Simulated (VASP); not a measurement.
# Band structure of LaAlGe, by element

LaAlGe in the tetragonal space group I4₁md; a = 4.336 Å and c = 14.828 Å. An LDA calculation with spin–orbit coupling by VASP (6 × 6 × 6 k-points). The size of the dots shows how much of each state lies on each element, as shares of the weight projected on atoms.

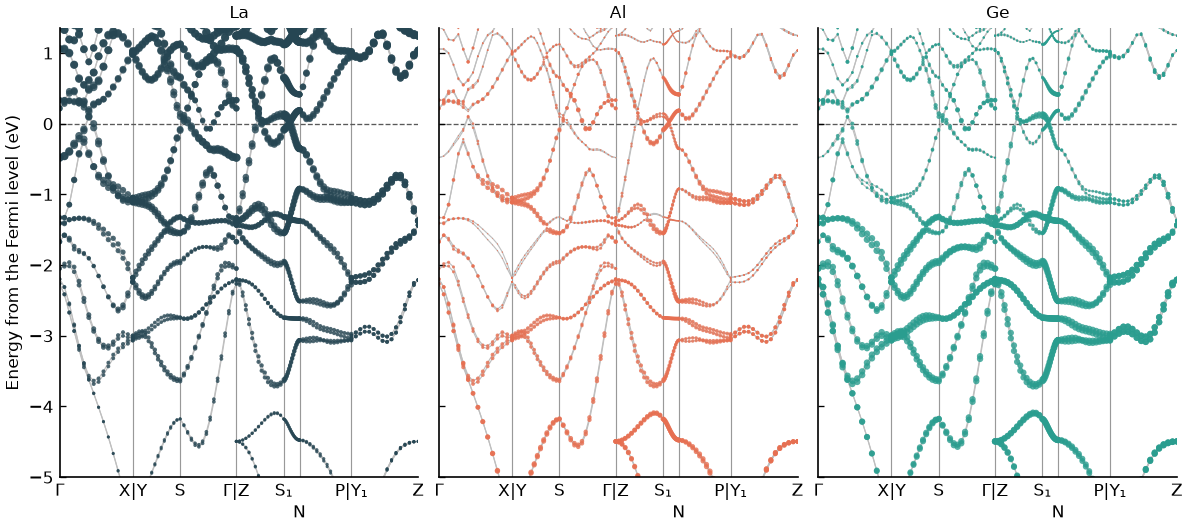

Within 0.3 eV of the Fermi level the states on these lines have 64 % of their weight on La, 21 % on Ge and 16 % on Al.

Run time: 21 min on 4 MPI ranks of Intel Xeon 6975P-C (Granite Rapids), shared host (VASP, SCF and bands, LDA, spin-orbit, LaAlGe, 6 atoms, k-mesh 6×6×6, cutoff 410 eV).
